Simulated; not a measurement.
# Bands by layer and vacuum level of the (001) face of SnSb (slab Sn6Sb5), part 2 of 3

Aim: the bands that angle-resolved photoemission would see on the (001) face of SnSb (slab Sn6Sb5), and the vacuum level.

DFT, PBEsol, plane-wave PAW, default files, scalar-relativistic (the session's first sound run).

So far. Step 2 (The crystal that the slab is cut from): The run ends at a pressure of -1.15 GPa.

## Step 4: Bands by layer

This is the main run. States are solved along the surface zone's path and weighed by where they lie along the normal, since photoemission sees the top layers.

The input, input.yaml:

```yaml
crystal:
  lattice:
    - [4.3068293638, 0.0, 0.0]
    - [-2.1534146819, 3.7298236388, 0.0]
    - [0.0, 0.0, 31.868736974]
  atoms:
    - { symbol: Sn, position: [0.0, 0.0, 0.7774260794] }
    - { symbol: Sb, position: [0.3333333333, 0.6666666667, 0.7279115444] }
    - { symbol: Sn, position: [0.6666666667, 0.3333333333, 0.6656579271] }
    - { symbol: Sb, position: [0.0, 0.0, 0.612139599] }
    - { symbol: Sn, position: [0.3333333333, 0.6666666667, 0.5560698] }
    - { symbol: Sb, position: [0.6666666667, 0.3333333333, 0.5] }
    - { symbol: Sn, position: [0.0, 0.0, 0.4439302] }
    - { symbol: Sb, position: [0.3333333333, 0.6666666667, 0.387860401] }
    - { symbol: Sn, position: [0.6666666667, 0.3333333333, 0.3343420729] }
    - { symbol: Sb, position: [0.0, 0.0, 0.2720884556] }
    - { symbol: Sn, position: [0.3333333333, 0.6666666667, 0.2225739206] }
kpoints:
  mp_grid: { grid: [12, 12, 1] }
scf:
  occupations: { method: fermi_dirac, width: 0.05 }
  n_extra_bands: 18
hamiltonian:
  xc: pbesol
  pseudopotentials: { kind: paw }
output:
  forces: true
  write_potential: true
  volumetric_format: []
  dos:
    projected: true
    de: 0.05
    e_range: [-30, 12]
    method: { smearing: { sigma: 0.15, scheme: gaussian } }
  eigenstates:
    kpoints:
      - [0.33333333, 0.33333333, 0.0]
      - [0.3125, 0.3125, 0.0]
      - [0.29166667, 0.29166667, 0.0]
      - [0.27083333, 0.27083333, 0.0]
      - [0.25, 0.25, 0.0]
      - [0.22916667, 0.22916667, 0.0]
      # [... 30 more points ...]
      - [0.375, 0.25, 0.0]
      - [0.35416667, 0.29166667, 0.0]
    e_range: [-8.0, 4.0]
    unfold:
      supercell_matrix: [[1, 0, 0], [0, 1, 0], [0, 0, 1]]
      layers:
        axis: 3
        edges: [0.097059, 0.303215, 0.419357, 0.580643, 0.696783, 0.90294]
```

Run with:

```
dft run input.yaml --threads 4 --pin off --max-ram 14336MiB --backend cpu --events-out ev --progress --plain --runs-dir out
```

Numbers of over 12 decimals in the logs are rounded to 6 here.

Log:

```text
[...]
Crystal: 11 atoms, lattice volume = 511.930 Å³
Basis set: ecut = 420 eV, 9977 PW (Γ), exchange–correlation on 60×60×432 points (8 copies of the dense FFT grid, shifted against one another)
Bands: 98, of which v1, the nominal top of the filled ones, is band 80 counted from 1 (79 counted from 0)
Symmetry: 12 space group operations
[...]
k-points: 19 of 144
[...]
SCF iter   1: F=—  HF=-67738.386413 eV  |F-HF|=—  |Δ(HF+E_count)|=         —  Δρ=2.29e-3  dr2=5.14e-1  ethr=1.77e-3  ⟨swp⟩=7.0  Hψ=7579  notcnv=0  defer=67
[...]
SCF iter   7: F=-67738.350102 eV  HF=-67738.350102 eV  |F-HF|=3.30e-8  |Δ(HF+E_count)|=   3.90e-8  Δρ=2.87e-6  dr2=3.94e-8  ethr=6.29e-11  ⟨swp⟩=21.5  Hψ=17967  notcnv=0
SCF 1 converged in 7 iterations: F = -67738.350102 eV  dr2 = 3.94e-8
[...]
SCF converged after 7 iterations
Free energy (F): -67738.350102 eV
[...]
Internal energy: -67738.296076 eV  (E = F + TS)
E sigma→0 (E₀):  -67738.323089 eV
Entropy (-TS):   -0.054026 eV (-4.911 meV/atom)
Fermi energy:    4.396474 eV
[...]
--- Forces (eV/Å), atoms counted from 1 ---
  atom   1  Sn    -0.00000000    -0.00000000    -0.00198843
  atom   2  Sb    -0.00000000    -0.00000000    -0.00342244
  atom   3  Sn     0.00000000     0.00000000    -0.00198444
  atom   4  Sb    -0.00000000    -0.00000000     0.02866436
  atom   5  Sn     0.00000000     0.00000000    -0.11418521
  atom   6  Sb     0.00000000     0.00000000     0.00000000
  atom   7  Sn     0.00000000    -0.00000000     0.11418521
  atom   8  Sb    -0.00000000     0.00000000    -0.02866436
  atom   9  Sn     0.00000000    -0.00000000     0.00198444
  atom  10  Sb     0.00000000     0.00000000     0.00342244
  atom  11  Sn     0.00000000     0.00000000     0.00198843
  max |Σ_I F_I| component: 2.30e-17 eV/Å
--- Band table (eV; the first three rows and the last of 19) ---
  k-point 0: bands = [... 76 lower, 4.2223, 4.4445, 4.9805, 5.3782, 5.5187, 5.5396, 5.5396, 5.6048, ... 14 higher]
  k-point 1: bands = [... 76 lower, 4.3102, 4.6370, 4.8850, 5.1385, 5.4851, 5.6884, 5.8837, 6.0977, ... 14 higher]
  k-point 2: bands = [... 76 lower, 4.0066, 4.2527, 4.2607, 4.8173, 5.3502, 5.8531, 5.8819, 6.3851, ... 14 higher]
  k-point 18: bands = [... 76 lower, 3.0317, 3.0317, 3.6380, 4.1560, 4.1560, 5.4301, 5.9625, 5.9625, ... 14 higher]
```

Wall time 42 s (4 threads of Arm Neoverse V2, shared host); peak memory 2.1 GiB.

This step gave:

```yaml
zero_of_energy: Fermi level
share_of_occupied_states_in_no_projected_shell: 0.0021 of the occupied states in the window
dos_at_the_fermi_level: 6.542 states/eV/cell
```

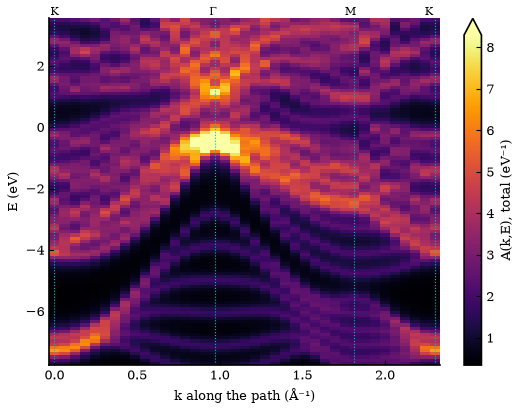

A(k,E), total over k along the path and E. Zero: Fermi level.

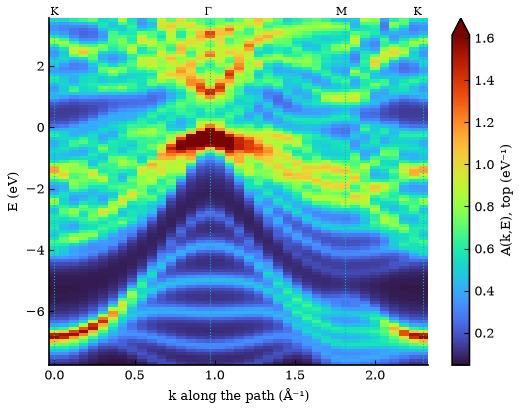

A(k,E), top over k along the path and E. Zero: Fermi level.

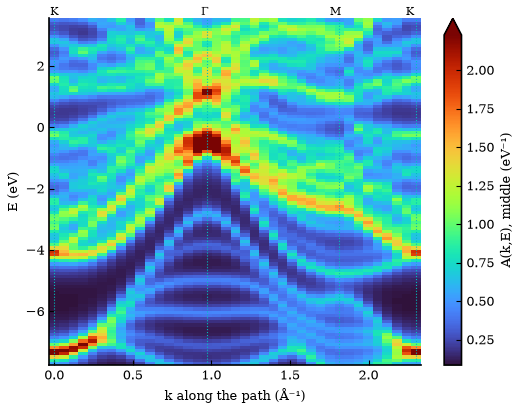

A(k,E), middle over k along the path and E. Zero: Fermi level.

Peaks of A(k,E) at the labelled points: for each region the eleven nearest the zero at most, each over 6 % of that point's highest, and the highest may be left out; weight and spread sum the levels within three half widths or 0.3 eV, so near peaks share levels. Peaks of the spectral function, the first 40 of 96 rows:

```tsv
point	weight on	E (eV)	A (1/eV)	weight near the peak	rms spread of levels (eV)
K	total	-6.86	4.347	6	0.218
K	total	-4.08	5.53	4	0.15
K	total	-3.28	4.383	4	0.288
K	total	-2.42	3.949	3	0.247
K	total	-1.38	4.249	3	0.133
K	total	-0.76	2.576	3	0.244
K	total	-0.24	3.707	3	0.244
K	total	1.06	2.275	3	0.251
K	total	1.56	3.78	4	0.384
K	total	2.12	2.395	3	0.262
K	total	2.8	3.645	2	0
K	top	-3.74	0.67	0.751	0.319
K	top	-3.28	0.6	0.735	0.339
K	top	-2.94	0.594	0.867	0.374
K	top	-2.42	0.827	0.642	0.248
K	top	-1.38	1.201	0.834	0.123
K	top	-0.76	0.531	0.522	0.252
K	top	-0.24	0.628	0.522	0.252
K	top	1.04	0.446	0.509	0.261
K	top	1.56	0.614	0.74	0.417
K	top	2.12	0.524	0.535	0.275
K	top	2.8	0.843	0.464	0
K	middle	-4.08	2.053	1.277	0.068
K	middle	-3.26	1.052	0.921	0.224
K	middle	-2.96	1.046	1.303	0.361
K	middle	-2.42	0.898	0.866	0.262
K	middle	-1.38	0.759	0.511	0.134
K	middle	-0.74	0.559	0.797	0.225
K	middle	-0.24	1.06	0.797	0.225
K	middle	1.06	0.661	0.886	0.252
K	middle	1.56	1.071	1.073	0.362
K	middle	2.1	0.5	0.772	0.238
K	middle	2.8	0.688	0.368	0
Γ	total	-7.12	1.786	1	0
Γ	total	-6.04	1.776	1	0
Γ	total	-4.98	1.786	1	0
Γ	total	-3.86	1.815	1	0
Γ	total	-2.82	1.859	1	0
Γ	total	-0.52	11.77	12	0.214
Γ	total	1.14	8.413	8	0.331
```

The DOS has structure finer than the step of the table below, so its rows give means over 2.5 eV, whole bins alone (the curve runs from -30.0 to 3.92 eV). Peaks (eV: height): total -28.57: 161, -21.27: 149; Sb 5p -6.97: 1.64, -2.98: 3.54, -2.38: 4.21, -1.27: 4.42; Sn 5p -2.38: 3.39, -1.27: 3.42, 1.43: 6.79, 2.23: 4.18; Sn 5s -9.68: 0.813, -6.97: 3.91, 0.03: 0.842; Sb 5s -9.07: 5.00, -5.97: 1.000, 1.52: 0.836.

The DOS by E, zero at the Fermi level; means over each step; values in states/eV/cell:

```tsv
E (eV)	total	Sb 5p	Sn 5p	Sn 5s	Sb 5s	Sn 4d	Sb 4d
-27.5	18.4	2.8e-4	0.0114	0.00315	3.2e-5	0.00249	18.3
-25.0	0	0	0	0	0	0	0
-22.5	12.8	0.0145	0.00115	6.9e-5	0.00535	12.8	0.00149
-20.0	11.2	0.00957	8.5e-4	4.4e-5	0.00341	11.1	0.00126
-17.5	0	0	0	0	0	0	0
-15.0	0	0	0	0	0	0	0
-12.5	0.140	0.00522	0.0125	0.0514	0.0710	0	0
-10.0	3.82	0.162	0.728	0.620	2.30	0.00717	6.1e-4
-7.5	2.98	0.781	0.123	1.80	0.266	0.00243	0.00180
-5.0	2.79	0.812	0.572	0.965	0.426	0.00252	0.00114
-2.5	6.31	3.16	2.57	0.357	0.153	0.00860	0.00293
0.0	5.65	2.26	2.56	0.501	0.204	0.00704	0.00377
2.5	6.68	1.56	3.64	0.257	0.410	0.00444	0.00444
```

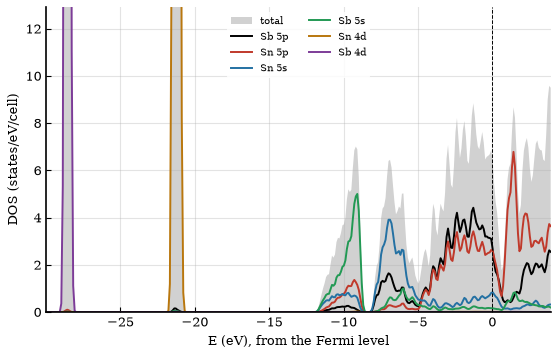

DOS against E. The peaks of deep states run off the scale.

Sums over each group's atoms; a table of it gives point samples, which can step over narrow peaks. The DOS of the group by E, zero at the Fermi level; 7 of 18 lines; values in states/eV:

```tsv
E (eV)	other layers: Sb 5p	other layers: Sn 5p	other layers: Sn 5s	other layers: Sb 5s	middle: Sb 5p	layer 2: Sb 5p	layer 1: Sn 5p
-12.5	0	0	0	0	0	0	0
-10.0	0.139	0.542	0.485	1.21	0.0446	0.0453	0.0813
-7.5	0.728	0.0771	1.59	0.0708	0.243	0.154	0.00967
-5.0	0.198	0.105	0.358	0.171	0.0411	0.0512	0.0209
-2.5	2.23	1.99	0.195	0.0735	0.683	0.700	0.351
0.0	1.56	1.44	0.587	0.0933	0.764	0.328	0.678
2.5	1.11	2.01	0.232	0.233	0.457	0.307	0.896
```

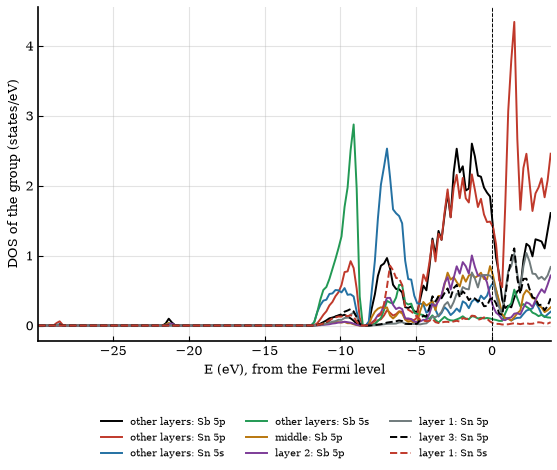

DOS of the group against E.

Simulated valence spectra by photon energy, shown to 13 eV, since a deeper line would dwarf them at some energies; the 100 % can be that line's tail at the edge; this run's widths, added to any smearing of the DOS itself: Gaussian 0.3 eV, Lorentzian 0.2 eV plus 0.03 an eV of depth. Table of intensity by binding energy, zero at the Fermi level; values in % of the maximum within 13 eV:

```tsv
binding energy (eV)	21.2 eV	150 eV	1486.7 eV	5950 eV	9251.7 eV
0	43.4	29.9	47.4	36.3	30.4
2	93.6	56.1	93.0	69.9	57.2
4	40.1	33.3	50.9	40.2	34.5
6	18.0	82.9	73.1	73.3	72.0
8	8.01	27.9	33.1	29.7	28.7
10	11.9	72.3	72.7	72.3	71.7
12	-	8.07	17.9	9.32	8.23
```

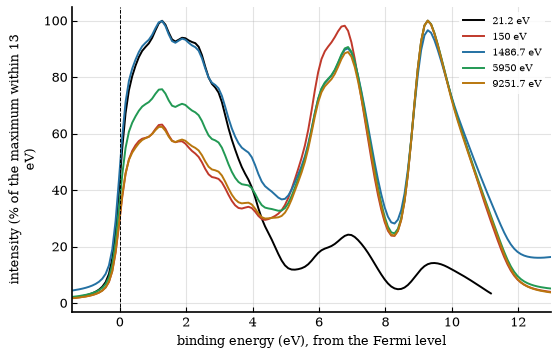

Intensity, plotted against binding energy.

Maxima picked by a test of local sharpness, so broad peaks and shoulders can be missing; peaks within 0.45 eV of a curve's cut are left out. Valence peaks, by row:

```tsv
photon energy (eV)	binding energy (eV)	height (% of the maximum within 13 eV)	main shell	its share (%)
21.2	9.45	14.18	Sn 5p	73.86
21.2	6.9	24.24	Sb 5p	87.65
21.2	1.9	94	Sb 5p	64.39
21.2	1.25	100	Sb 5p	64.53
150	28.55	256.9	Sb 4d	99.27
150	21.2	403.8	Sn 4d	99.42
150	9.25	100	Sb 5s	77.97
150	6.75	98.35	Sn 5s	76.47
150	3.9	34.07	Sn 5s	32.58
150	1.85	57.36	Sb 5p	41.72
150	1.25	63.35	Sb 5p	40.21
1487	28.55	2858	Sb 4d	99.51
1487	21.25	3496	Sn 4d	99.49
1487	9.3	96.66	Sb 5s	67.47
1487	6.85	90.3	Sn 5s	59.77
1487	1.9	93.65	Sb 5p	51.19
1487	1.25	100	Sb 5p	51.24
5950	28.55	569.6	Sb 4d	99.49
5950	21.25	659.1	Sn 4d	99.35
5950	9.3	100	Sb 5s	77.05
5950	6.85	90.77	Sn 5s	68.82
5950	1.9	70.56	Sb 5p	49.42
5950	1.25	75.88	Sb 5p	49.15
9252	28.55	279.3	Sb 4d	99.44
9252	21.25	319.7	Sn 4d	99.21
9252	9.25	100	Sb 5s	79.97
9252	6.85	89.02	Sn 5s	71.95
9252	1.9	57.88	Sb 5p	46.58
9252	1.25	62.55	Sb 5p	46.1
```

The planar mean, electrostatic potential oscillates, so the rows of the table below give means over windows of 2.5 Å about each position, cut where the curve ends. Its maxima inside the range that stand out by 2 % of the span (Å: eV): 7.1: -0.124, 9.7: -1.11, 10.6: -0.161, 14.2: -0.219, 17.7: -0.219, 21.2: -0.161, 22.1: -1.11, 24.8: -0.124. Its minima: 6.6: -1.09, 8.4: -4.50, 10.0: -1.82, 12.4: -4.48, 15.9: -4.40, 19.5: -4.48, 21.8: -1.82, 23.5: -4.50, 25.2: -1.09.

From the Fermi level. Table of planar mean, electrostatic potential by z; means over each step:

```tsv
z (Å)	planar mean, electrostatic potential (eV)
0.0	4.46
2.5	4.46
5.0	3.78
7.5	-2.42
10.0	-1.81
12.5	-3.46
15.0	-2.57
17.5	-2.12
20.0	-3.17
22.5	-2.60
25.0	-0.710
27.5	4.32
30.0	4.46
```

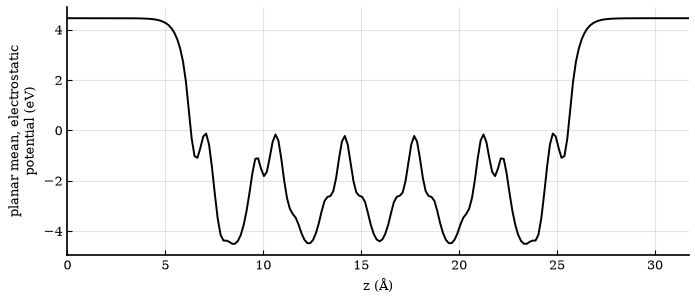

Planar mean, electrostatic potential, plotted against z.

Sums over each group's atoms; left-over states aren't shared out by site. Site centres, by row:

```tsv
group	element	shell	occupied states	centre of occupied part (eV)	centre up to the window's top (eV)
layer 1	Sn	5s	1.792	-6.015	-5.519
layer 1	Sn	5p	2.172	-2.57	0.06288
layer 1	Sn	4d	9.996	-21.09	-21.09
layer 2	Sb	5s	1.639	-8.42	-6.784
layer 2	Sb	5p	3.365	-2.985	-1.57
layer 2	Sb	4d	9.996	-28.49	-28.47
layer 3	Sn	5s	1.703	-6.326	-5.405
layer 3	Sn	5p	2.238	-3.687	-1.134
layer 3	Sn	4d	9.996	-21.31	-21.3
middle	Sb	5s	1.68	-8.312	-7.004
middle	Sb	5p	3.309	-2.986	-1.709
middle	Sb	4d	9.996	-28.6	-28.59
other layers	Sb	5s	4.958	-8.392	-6.942
other layers	Sb	5p	10.03	-3.041	-1.658
other layers	Sb	4d	29.99	-28.55	-28.54
other layers	Sn	5s	6.797	-6.328	-5.439
other layers	Sn	5p	9.012	-3.465	-0.8054
other layers	Sn	4d	39.98	-21.26	-21.25
```

Window up to 3.9 eV. Shell moments, by row:

```tsv
element	shell	occupied states an atom	centre of occupied part (eV)	rms width of occupied part (eV)	centre up to the window's top (eV)	rms width up to the window's top (eV)
Sn	5s	1.715	-6.273	2.726	-5.446	3.586
Sn	5p	2.237	-3.357	3.219	-0.6952	3.628
Sn	4d	9.996	-21.24	0.585	-21.23	0.7015
Sb	5s	1.656	-8.381	2.596	-6.922	4.348
Sb	5p	3.34	-3.019	2.604	-1.65	3.29
Sb	4d	9.996	-28.55	0.5234	-28.54	0.7647
```

The broadened DOS, unweighted empty DOS has structure finer than the step of the table below, so its rows give means over 0.5 eV, whole bins alone (the curve runs from -0.925 to 3.27 eV). Peaks (eV: height): 1.38: 7.07.

The broadened DOS, unweighted empty DOS by E, zero at the Fermi level; means over each step:

```tsv
E (eV)	broadened DOS, unweighted empty DOS (states/eV/cell)
-0.5	0.169
0.0	2.45
0.5	3.27
1.0	4.89
1.5	6.71
2.0	6.02
2.5	6.47
3.0	6.72
```

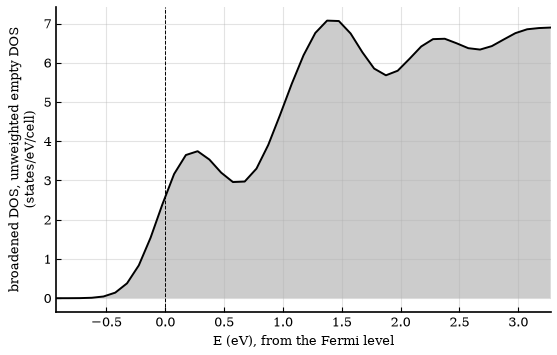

Broadened DOS, unweighted empty DOS, plotted against E.

The spectra weight each projected shell by its atomic cross section (Dirac–Hartree–Slater) and angular factor, for linear light with the analyser at 30° from the polarisation. Broadening, on top of any smearing of the DOS itself: a Gaussian of 0.3 eV and a Lorentzian of 0.2 eV plus 0.03 times the binding energy (full widths), Fermi edge at 77 K. Each atom is damped by exp[−depth/(λ cos θ)], θ = 30° from the normal, λ from the universal curve. Curves are cut 10 eV under the photon energy, above any shell that the free atom's threshold puts out of reach, or at the lower edge of the window: 11.2 eV at 21.2 eV, 30 eV at 150 eV, 30 eV at 1486.7 eV, 30 eV at 5950 eV and 30 eV at 9251.7 eV. Dipole terms alone, which is rough above 3 keV; no background, satellites or final-state effects.

How the area divides among the shells (%):

```tsv
shell	21.2 eV	150 eV	1486.7 eV	5950 eV	9251.7 eV
Sn 5s	0.1	15.5	1.8	8.5	14.4
Sn 5p	35.8	4.5	1.3	3.7	4.7
Sn 4d	0.0	36.5	50.0	38.3	30.6
Sb 5s	0.2	12.5	1.7	8.1	13.8
Sb 5p	64.0	6.6	2.1	6.4	8.2
Sb 4d	0.0	24.4	43.1	35.0	28.3
```

Regions along c: top from 22.2 to 28.8 Å, middle from 13.4 to 18.5 Å.

States with weight above 0.08 nearest the zero at K of the zone, within the window kept, -8.0 to 3.6 eV (levels that the program groups as degenerate share a row):

```tsv
E (eV)	weight, total	weight, top	weight, middle
-2.93	1.00	0.22	0.44
-2.41	2.00	0.42	0.43
-1.65	1.00	0.21	0.17
-1.36	2.00	0.62	0.34
-0.76	1.00	0.20	0.20
-0.24	2.00	0.32	0.59
1.03	1.00	0.20	0.30
1.57	2.00	0.30	0.58
2.12	1.00	0.23	0.19
2.81	2.00	0.46	0.37
```

States with weight above 0.08 nearest the zero at Γ of the zone, within the window kept, -8.0 to 3.6 eV (levels that the program groups as degenerate share a row):

```tsv
E (eV)	weight, total	weight, top	weight, middle
-0.66	2.00	0.04	0.95
-0.59	2.00	0.13	0.28
-0.55	1.00	0.17	0.28
-0.42	2.00	0.50	0.60
-0.30	2.00	0.75	0.11
-0.17	2.00	0.36	0.60
0.05	1.00	0.24	0.19
0.58	1.00	0.16	0.21
0.98	1.00	0.20	0.31
1.12	1.00	0.33	0.10
```

States with weight above 0.08 nearest the zero at M of the zone, within the window kept, -8.0 to 3.6 eV (levels that the program groups as degenerate share a row):

```tsv
E (eV)	weight, total	weight, top	weight, middle
-1.43	1.00	0.29	0.13
-1.42	1.00	0.20	0.20
-1.12	1.00	0.16	0.33
-0.75	1.00	0.13	0.30
-0.52	1.00	0.21	0.23
0.31	1.00	0.28	0.17
0.83	1.00	0.21	0.24
0.99	1.00	0.26	0.18
1.09	1.00	0.10	0.40
1.52	1.00	0.28	0.16
```

The largest force component on a free atom is 0.003 eV/Å, so the atoms are at rest for these settings too. At the Fermi level the DOS is 6.54 states/eV a cell, and on the broadened curves Sb 5p holds 43 % of the total there.

(Part 2 of 3 ends here.)

[Logs are printed without paths, hosts, clocks, repeated set-up lines and the standing remarks that a program may print on its own settings, such as how far it seeks lower states.]

[Hosts, paths, dates, database ids (printed as entryN), source tags and the programs' standing remarks are cut or masked in the printed files.]

[Maps of the electrostatic potential energy from the program leave out the sawtooth potential of an applied field or a dipole correction, so their vacuum need not be flat; work functions include it.]
